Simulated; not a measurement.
# Molecular dynamics of C₃H₈FN (part 1 of 4)

C₃H₈FN, SMILES NCCCF, computed with RKS PBE-d3bjatm/6-31G*.

The geometry comes from this level: PBE0-D4/def2-TZVP. Figures and captions count atoms from 1; the log counts them from 0 in places.

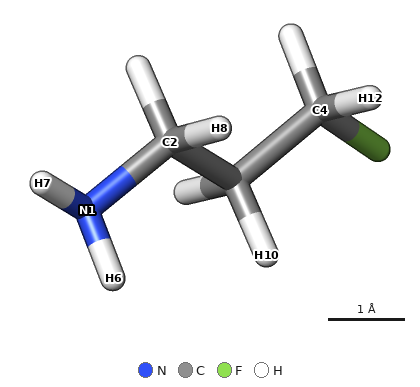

The starting structure (stick view, seen at a tilt; atoms are numbered from 1 in the order of the input). Bond lengths as drawn: C–C 1.51 to 1.52 Å, C–F 1.38 Å, C–H 1.09 to 1.10 Å, C–N 1.45 Å and H–N 1.01 Å.

Input
```yaml
crystal:
  periodic: [false, false, false]
  atoms:
    - {symbol: N, position_ang: [-0.793702, 1.408049, 1.271347]}
    - {symbol: C, position_ang: [-0.325432, 0.827974, 0.023731]}
    - {symbol: C, position_ang: [0.106094, -0.610803, 0.241157]}
    - {symbol: C, position_ang: [0.546338, -1.268609, -1.041055]}
    - {symbol: F, position_ang: [0.962153, -2.566074, -0.796766]}
    - {symbol: H, position_ang: [-0.040185, 1.444816, 1.947420]}
    - {symbol: H, position_ang: [-1.107977, 2.359323, 1.129097]}
    - {symbol: H, position_ang: [0.502959, 1.387180, -0.442056]}
    - {symbol: H, position_ang: [-1.156524, 0.852631, -0.689496]}
    - {symbol: H, position_ang: [0.935874, -0.645212, 0.956226]}
    - {symbol: H, position_ang: [-0.722009, -1.173582, 0.679815]}
    - {symbol: H, position_ang: [1.386094, -0.734652, -1.498626]}
    - {symbol: H, position_ang: [-0.273382, -1.315840, -1.765893]}
basis:
  gaussian: {orbitals: "6-31G*"}
hamiltonian: {xc: {name: PBE}, dispersion: d3bjatm}
md: {timestep: 0.5 fs, n_steps: 50, ensemble: nve, temperature: 1500, initial_velocities: maxwell_boltzmann, seed: 255}
```

Launched with:
```bash
dft run in.yaml --threads 4 --pin off --events-out ev --progress --plain --max-ram 10444MiB
```

Output
```
Functional definition: PBE
  name "PBE"
  cite "Perdew, Burke & Ernzerhof, Phys. Rev. Lett. 77, 3865 (1996) doi:10.1103/PhysRevLett.77.3865"
  parent pbe
  parameter kappa = 0.804
  parameter beta = 0.06672455060314922
  exchange = pbe_x(kappa = kappa, mu = beta*pi^2/3)
  correlation = pbe_c(beta = beta)
1165 factors; their error is unknown
mean field evaluation 1: about -7429.1007 eV, gradient 6.6e1 eV
mean field evaluation 2: about -7416.4817 eV, gradient 9.7e1 eV
mean field evaluation 4: about -7438.8459 eV, gradient 4.8e0 eV
mean field evaluation 8: about -7438.8882 eV, gradient 6.3e-2 eV
mean field evaluation 16: about -7438.8038 eV, gradient 4.1e-4 eV
mean field -7438.80376680 eV, -273.3709962278 hartree, gradient 4.6e-5 eV, S^2 0.000000; 0 other end points of the search recorded, 0 dependent functions left out
the calculation of the forces begins
reference -7438.80378904 eV, -273.3709970447 hartree; 21, 21 occupied and 70, 70 virtual orbitals, 1165 factors
md step     0: t =     0.00 fs  T =  1500.0 K  F+E_penalty+E_count = -7439.02998700 eV  E_kin = 2.132790 eV  conserved = -7436.89719702 eV  (27 SCF iters)
these checks for a lower state are left out or cut short: starts, cluster_reference, orbital_swaps, neighbouring_geometries, increment
1165 factors; their error is unknown
mean field -7438.73277929 eV, -273.3683874848 hartree, gradient 9.9e-6 eV, S^2 0.000000; 0 other end points of the search recorded, 0 dependent functions left out
the calculation of the forces begins
reference -7438.73280130 eV, -273.3683882938 hartree; 21, 21 occupied and 70, 70 virtual orbitals, 1165 factors
md step     1: t =     0.50 fs  T =  1452.4 K  F+E_penalty+E_count = -7438.95902156 eV  E_kin = 2.065125 eV  conserved = -7436.89389631 eV  (30 SCF iters, 3 dispersion substeps)
[... from here on the SCF iterations and repeated set-up lines of each step are left out, up to the last step ...]
md step     2: t =     1.00 fs  T =  1312.8 K  F+E_penalty+E_count = -7438.75596597 eV  E_kin = 1.866672 eV  conserved = -7436.88929364 eV  (30 SCF iters, 3 dispersion substeps)
md step     3: t =     1.50 fs  T =  1126.6 K  F+E_penalty+E_count = -7438.48692476 eV  E_kin = 1.601800 eV  conserved = -7436.88512455 eV  (30 SCF iters, 3 dispersion substeps)
md step     4: t =     2.00 fs  T =   937.1 K  F+E_penalty+E_count = -7438.21471150 eV  E_kin = 1.332478 eV  conserved = -7436.88223385 eV  (30 SCF iters, 3 dispersion substeps)
md step     5: t =     2.50 fs  T =   776.0 K  F+E_penalty+E_count = -7437.98426781 eV  E_kin = 1.103427 eV  conserved = -7436.88084055 eV  (30 SCF iters, 3 dispersion substeps)
md step     6: t =     3.00 fs  T =   659.4 K  F+E_penalty+E_count = -7437.81818261 eV  E_kin = 0.937526 eV  conserved = -7436.88065673 eV  (30 SCF iters, 3 dispersion substeps)
md step     7: t =     3.50 fs  T =   590.2 K  F+E_penalty+E_count = -7437.72026526 eV  E_kin = 0.839138 eV  conserved = -7436.88112720 eV  (30 SCF iters, 3 dispersion substeps)
md step     8: t =     4.00 fs  T =   563.8 K  F+E_penalty+E_count = -7437.68344368 eV  E_kin = 0.801633 eV  conserved = -7436.88181065 eV  (30 SCF iters, 3 dispersion substeps)
md step     9: t =     4.50 fs  T =   572.3 K  F+E_penalty+E_count = -7437.69641165 eV  E_kin = 0.813776 eV  conserved = -7436.88263552 eV  (30 SCF iters, 3 dispersion substeps)
md step    10: t =     5.00 fs  T =   605.8 K  F+E_penalty+E_count = -7437.74518657 eV  E_kin = 0.861306 eV  conserved = -7436.88388071 eV  (30 SCF iters, 3 dispersion substeps)
md step    11: t =     5.50 fs  T =   649.7 K  F+E_penalty+E_count = -7437.80977601 eV  E_kin = 0.923850 eV  conserved = -7436.88592611 eV  (30 SCF iters, 3 dispersion substeps)
md step    12: t =     6.00 fs  T =   682.9 K  F+E_penalty+E_count = -7437.85983513 eV  E_kin = 0.971056 eV  conserved = -7436.88877897 eV  (29 SCF iters, 3 dispersion substeps)
md step    13: t =     6.50 fs  T =   679.0 K  F+E_penalty+E_count = -7437.85671469 eV  E_kin = 0.965406 eV  conserved = -7436.89130881 eV  (30 SCF iters, 3 dispersion substeps)
md step    14: t =     7.00 fs  T =   620.4 K  F+E_penalty+E_count = -7437.77275776 eV  E_kin = 0.882060 eV  conserved = -7436.89069793 eV  (29 SCF iters, 3 dispersion substeps)
md step    15: t =     7.50 fs  T =   525.9 K  F+E_penalty+E_count = -7437.63219757 eV  E_kin = 0.747753 eV  conserved = -7436.88444433 eV  (29 SCF iters, 3 dispersion substeps)
md step    16: t =     8.00 fs  T =   466.2 K  F+E_penalty+E_count = -7437.53902338 eV  E_kin = 0.662837 eV  conserved = -7436.87618673 eV  (29 SCF iters, 3 dispersion substeps)
md step    17: t =     8.50 fs  T =   520.8 K  F+E_penalty+E_count = -7437.61582770 eV  E_kin = 0.740514 eV  conserved = -7436.87531338 eV  (29 SCF iters, 3 dispersion substeps)
md step    18: t =     9.00 fs  T =   697.3 K  F+E_penalty+E_count = -7437.87479418 eV  E_kin = 0.991514 eV  conserved = -7436.88327995 eV  (46 SCF iters, 3 dispersion substeps)
md step    19: t =     9.50 fs  T =   919.1 K  F+E_penalty+E_count = -7438.19813632 eV  E_kin = 1.306770 eV  conserved = -7436.89136630 eV  (29 SCF iters, 3 dispersion substeps)
md step    20: t =    10.00 fs  T =  1098.2 K  F+E_penalty+E_count = -7438.45591911 eV  E_kin = 1.561553 eV  conserved = -7436.89436583 eV  (29 SCF iters, 3 dispersion substeps)
md step    21: t =    10.50 fs  T =  1191.6 K  F+E_penalty+E_count = -7438.58782759 eV  E_kin = 1.694261 eV  conserved = -7436.89356658 eV  (29 SCF iters, 3 dispersion substeps)
md step    22: t =    11.00 fs  T =  1197.6 K  F+E_penalty+E_count = -7438.59418664 eV  E_kin = 1.702857 eV  conserved = -7436.89132978 eV  (30 SCF iters, 3 dispersion substeps)
md step    23: t =    11.50 fs  T =  1135.4 K  F+E_penalty+E_count = -7438.50308668 eV  E_kin = 1.614334 eV  conserved = -7436.88875247 eV  (30 SCF iters, 3 dispersion substeps)
md step    24: t =    12.00 fs  T =  1030.9 K  F+E_penalty+E_count = -7438.35189159 eV  E_kin = 1.465743 eV  conserved = -7436.88614828 eV  (29 SCF iters, 3 dispersion substeps)
md step    25: t =    12.50 fs  T =   912.0 K  F+E_penalty+E_count = -7438.18042274 eV  E_kin = 1.296710 eV  conserved = -7436.88371264 eV  (30 SCF iters, 3 dispersion substeps)
md step    26: t =    13.00 fs  T =   805.2 K  F+E_penalty+E_count = -7438.02664422 eV  E_kin = 1.144868 eV  conserved = -7436.88177668 eV  (29 SCF iters, 3 dispersion substeps)
md step    27: t =    13.50 fs  T =   731.5 K  F+E_penalty+E_count = -7437.92088612 eV  E_kin = 1.040146 eV  conserved = -7436.88074000 eV  (30 SCF iters, 3 dispersion substeps)
md step    28: t =    14.00 fs  T =   702.4 K  F+E_penalty+E_count = -7437.87948491 eV  E_kin = 0.998655 eV  conserved = -7436.88083016 eV  (30 SCF iters, 3 dispersion substeps)
md step    29: t =    14.50 fs  T =   716.9 K  F+E_penalty+E_count = -7437.90124390 eV  E_kin = 1.019305 eV  conserved = -7436.88193924 eV  (30 SCF iters, 3 dispersion substeps)
md step    30: t =    15.00 fs  T =   763.2 K  F+E_penalty+E_count = -7437.96896598 eV  E_kin = 1.085214 eV  conserved = -7436.88375200 eV  (30 SCF iters, 3 dispersion substeps)
md step    31: t =    15.50 fs  T =   821.7 K  F+E_penalty+E_count = -7438.05431926 eV  E_kin = 1.168293 eV  conserved = -7436.88602668 eV  (30 SCF iters, 3 dispersion substeps)
md step    32: t =    16.00 fs  T =   867.6 K  F+E_penalty+E_count = -7438.12225256 eV  E_kin = 1.233608 eV  conserved = -7436.88864468 eV  (30 SCF iters, 3 dispersion substeps)
md step    33: t =    16.50 fs  T =   874.4 K  F+E_penalty+E_count = -7438.13447451 eV  E_kin = 1.243296 eV  conserved = -7436.89117843 eV  (29 SCF iters, 3 dispersion substeps)
md step    34: t =    17.00 fs  T =   820.1 K  F+E_penalty+E_count = -7438.05819607 eV  E_kin = 1.166035 eV  conserved = -7436.89216097 eV  (30 SCF iters, 3 dispersion substeps)
md step    35: t =    17.50 fs  T =   703.5 K  F+E_penalty+E_count = -7437.88941285 eV  E_kin = 1.000245 eV  conserved = -7436.88916807 eV  (29 SCF iters, 3 dispersion substeps)
md step    36: t =    18.00 fs  T =   565.1 K  F+E_penalty+E_count = -7437.68533304 eV  E_kin = 0.803466 eV  conserved = -7436.88186736 eV  (30 SCF iters, 3 dispersion substeps)
md step    37: t =    18.50 fs  T =   481.6 K  F+E_penalty+E_count = -7437.56062458 eV  E_kin = 0.684704 eV  conserved = -7436.87592022 eV  (29 SCF iters, 3 dispersion substeps)
md step    38: t =    19.00 fs  T =   510.1 K  F+E_penalty+E_count = -7437.60305046 eV  E_kin = 0.725255 eV  conserved = -7436.87779522 eV  (30 SCF iters, 3 dispersion substeps)
md step    39: t =    19.50 fs  T =   633.9 K  F+E_penalty+E_count = -7437.78609257 eV  E_kin = 0.901271 eV  conserved = -7436.88482188 eV  (31 SCF iters, 3 dispersion substeps)
md step    40: t =    20.00 fs  T =   783.3 K  F+E_penalty+E_count = -7438.00373251 eV  E_kin = 1.113762 eV  conserved = -7436.88997023 eV  (31 SCF iters, 3 dispersion substeps)
md step    41: t =    20.50 fs  T =   898.5 K  F+E_penalty+E_count = -7438.16881578 eV  E_kin = 1.277584 eV  conserved = -7436.89123181 eV  (30 SCF iters, 3 dispersion substeps)
md step    42: t =    21.00 fs  T =   956.3 K  F+E_penalty+E_count = -7438.25008449 eV  E_kin = 1.359722 eV  conserved = -7436.89036294 eV  (30 SCF iters, 3 dispersion substeps)
md step    43: t =    21.50 fs  T =   959.1 K  F+E_penalty+E_count = -7438.25258872 eV  E_kin = 1.363715 eV  conserved = -7436.88887348 eV  (30 SCF iters, 3 dispersion substeps)
md step    44: t =    22.00 fs  T =   919.9 K  F+E_penalty+E_count = -7438.19525849 eV  E_kin = 1.307975 eV  conserved = -7436.88728332 eV  (30 SCF iters, 3 dispersion substeps)
md step    45: t =    22.50 fs  T =   854.8 K  F+E_penalty+E_count = -7438.10115309 eV  E_kin = 1.215394 eV  conserved = -7436.88575899 eV  (30 SCF iters, 3 dispersion substeps)
md step    46: t =    23.00 fs  T =   780.1 K  F+E_penalty+E_count = -7437.99366162 eV  E_kin = 1.109261 eV  conserved = -7436.88440028 eV  (30 SCF iters, 3 dispersion substeps)
md step    47: t =    23.50 fs  T =   711.1 K  F+E_penalty+E_count = -7437.89436152 eV  E_kin = 1.011139 eV  conserved = -7436.88322222 eV  (30 SCF iters, 3 dispersion substeps)
md step    48: t =    24.00 fs  T =   661.1 K  F+E_penalty+E_count = -7437.82222767 eV  E_kin = 0.939990 eV  conserved = -7436.88223727 eV  (30 SCF iters, 3 dispersion substeps)
md step    49: t =    24.50 fs  T =   640.9 K  F+E_penalty+E_count = -7437.79285218 eV  E_kin = 0.911208 eV  conserved = -7436.88164409 eV  (49 SCF iters, 3 dispersion substeps)
these checks for a lower state are left out or cut short: starts, cluster_reference, orbital_swaps, neighbouring_geometries, increment
1165 factors; their error is unknown
mean field evaluation 416: about -7437.5912 eV, gradient 2.9e-4 eV
mean field -7437.59115614 eV, -273.3264336077 hartree, gradient 1.1e-5 eV, S^2 0.000000; 0 other end points of the search recorded, 0 dependent functions left out
the calculation of the forces begins
reference -7437.59117742 eV, -273.3264343900 hartree; 21, 21 occupied and 70, 70 virtual orbitals, 1165 factors
1165 factors; their error is unknown
mean field -7437.59115614 eV, -273.3264336077 hartree, gradient 1.1e-5 eV, S^2 0.000000; 1 other end points of the search recorded, 0 dependent functions left out
the calculation of the forces begins
reference -7437.59117742 eV, -273.3264343900 hartree; 21, 21 occupied and 70, 70 virtual orbitals, 1165 factors
md step    50: t =    25.00 fs  T =   656.4 K  F+E_penalty+E_count = -7437.81516320 eV  E_kin = 0.933329 eV  conserved = -7436.88183439 eV  (49 SCF iters, 3 dispersion substeps)
```

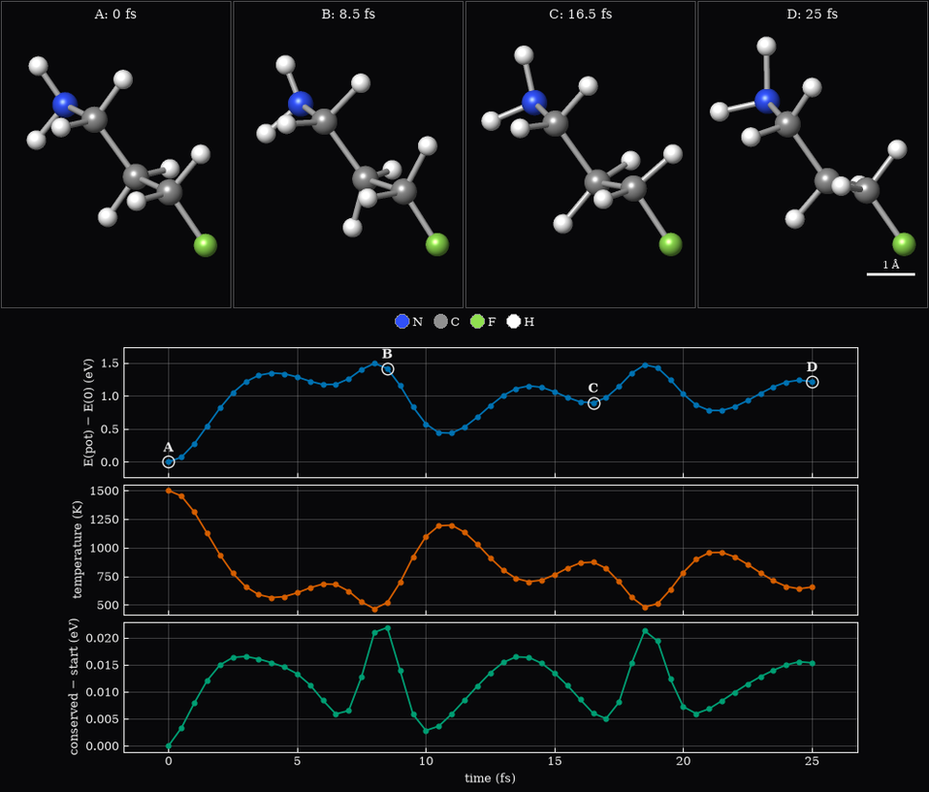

Frames of the molecular dynamics (ball-and-stick, seen at a tilt) above the curves, on which the letters mark them. The trajectory kept here has 51 frames over 25 fs. The temperature starts at 1500 K, ranges from 466 to 1500 K and averages 759 K over the second half. The potential energy ends 1.215 eV above its first value. The conserved quantity stays within 0.022 eV. After an unweighted best fit of the last frame on the first, the root-mean-square displacement is 0.34 Å, and H7 has moved furthest (0.61 Å).

```
Total energy: -7437.81518449 eV, -273.3346664978 hartree
Atom 0 at    -0.915368     1.354205     1.288088 Å, force    -1.409535     2.544863    -2.430211 eV/Å
Atom 1 at    -0.146695     0.843305    -0.002037 Å, force    -0.467127     0.189818     4.289837 eV/Å
Atom 2 at     0.239837    -0.577998     0.289234 Å, force    -0.292817    -1.712775     1.816688 eV/Å
Atom 3 at     0.498889    -1.255430    -1.033709 Å, force    -0.900599    -1.023870     0.742963 eV/Å
Atom 4 at     0.904884    -2.591050    -0.828937 Å, force     0.260490     0.688300    -0.497399 eV/Å
Atom 5 at    -0.320108     2.016946     1.872337 Å, force    -0.442063    -0.667745    -0.992310 eV/Å
Atom 6 at    -1.726566     2.072627     0.815704 Å, force     2.583941    -1.985687     1.760246 eV/Å
Atom 7 at     0.752199     1.374933    -0.285308 Å, force     0.554187     0.738109     0.024859 eV/Å
Atom 8 at    -0.820950     0.927197    -0.779818 Å, force    -1.829040     0.105117    -2.069575 eV/Å
Atom 9 at     1.085973    -0.523385     0.993028 Å, force     0.693232    -0.168156    -0.414340 eV/Å
Atom 10 at    -0.467135    -1.266836     0.993818 Å, force     0.631737     1.760657    -1.960936 eV/Å
Atom 11 at     1.106175    -0.678734    -1.732728 Å, force     1.109248    -0.073396    -0.016427 eV/Å
Atom 12 at    -0.472713    -1.259730    -1.540185 Å, force    -0.491654    -0.395234    -0.253396 eV/Å
Dipole moment:     0.016056     0.595878    -0.171201 e Å
```

Trajectory as extended XYZ (Å, eV, eV/Å), 51 frames, from step=0 to step=50
```
13
Properties=species:S:1:pos:R:3:forces:R:3 step=0 time_fs=0.0 energy=-7439.02999 temperature=1500.0
N    -0.7937    1.4080    1.2713   -0.5565  -0.4585   0.1602
C    -0.3254    0.8280    0.0237    0.0322   0.1090   0.1397
C     0.1061   -0.6108    0.2412   -0.0284   0.0619  -0.0665
C     0.5463   -1.2686   -1.0411    0.0477  -0.1089  -0.0232
F     0.9622   -2.5661   -0.7968    0.1791  -0.5837   0.1668
H    -0.0402    1.4448    1.9474    0.4470   0.0495   0.3198
H    -1.1080    2.3593    1.1291   -0.1271   0.5352  -0.0984
H     0.5030    1.3872   -0.4421    0.3352   0.1772  -0.2638
H    -1.1565    0.8526   -0.6895   -0.2778   0.0208  -0.2456
H     0.9359   -0.6452    0.9562    0.2767  -0.0333   0.2344
H    -0.7220   -1.1736    0.6798   -0.2639  -0.1809   0.1551
H     1.3861   -0.7347   -1.4986    0.2584   0.3072  -0.1936
H    -0.2734   -1.3158   -1.7659   -0.3228   0.1043  -0.2849
```

The run behind this (13 atoms in its input) took 24 s of wall time on 4 threads of Intel Xeon Platinum 8581C. The host was shared with other jobs. The program was a development build.
